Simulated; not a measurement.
# Phonons of AlAs

AlAs (space group F4̄3m, No. 216), with a = 5.636 Å. Frequencies computed with LDA in Quantum ESPRESSO and phonopy from the forces in 3 × 3 × 3 supercells with displaced atoms (a plane-wave cutoff of 544 eV and 6 × 6 × 6 k-points for the unit cell), at the computed lattice constants. The density of states is smoothed a little.

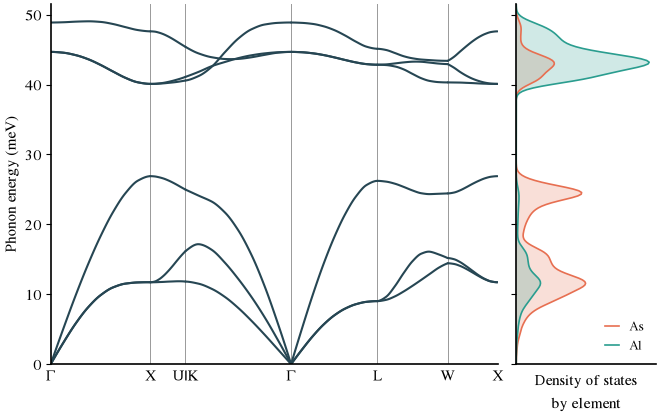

On the lines shown the spectrum ends at 49.0 meV, between Γ and X, about 38 % of the way from Γ. A gap from 26.9 to 40.1 meV parts the acoustic from the optical branches. As has most of the kinetic energy under the gap (about 80 %), Al over it (about 80 %). Half of the modes lie below 26.9 meV, and the density of states is highest near 43.1 meV. The slopes of the acoustic branches next to Γ give speeds of sound towards X of 3.3 km/s for the two transverse waves and 5.5 km/s for the longitudinal one. Close to Γ the long-range electric field of the longitudinal optical vibrations matters: towards X the highest mode starts at 48.9 meV, while without that field no zone-centre mode would lie above 44.7 meV.

Wall times in the study that this comes from, which may hold more runs than are used here (LDA, AlAs, cutoff 40 Ry), on shared hosts:

| program | run | atoms | k-mesh | supercell | hardware | wall time |
| --- | --- | --- | --- | --- | --- | --- |
| Quantum ESPRESSO's pw.x | SCF | 2 | 6×6×6 | – | 8 MPI ranks of Arm Neoverse V2 | 1.3 s |
| Quantum ESPRESSO's pw.x | cell relaxation | 2 | 8×8×8 | – | 8 MPI ranks of Arm Neoverse V2 | 4.7 s |
| Quantum ESPRESSO's pw.x | SCF | 2 | 8×8×8 | – | 8 MPI ranks of Arm Neoverse V2 | 1.7 s |
| Quantum ESPRESSO's ph.x | phonons by linear response | 2 | 8×8×8 | – | 8 MPI ranks of Arm Neoverse V2 | 15 s |
| Quantum ESPRESSO's pw.x | SCF | 54 in the unit cell | 2×2×2 | 3×3×3 | 4 MPI ranks of Arm Neoverse V2 | 13 min |

Each time is that of one step. Some steps read the files of earlier runs, which need not all be listed here.

[This study's Quantum ESPRESSO runs used version 7.5.]
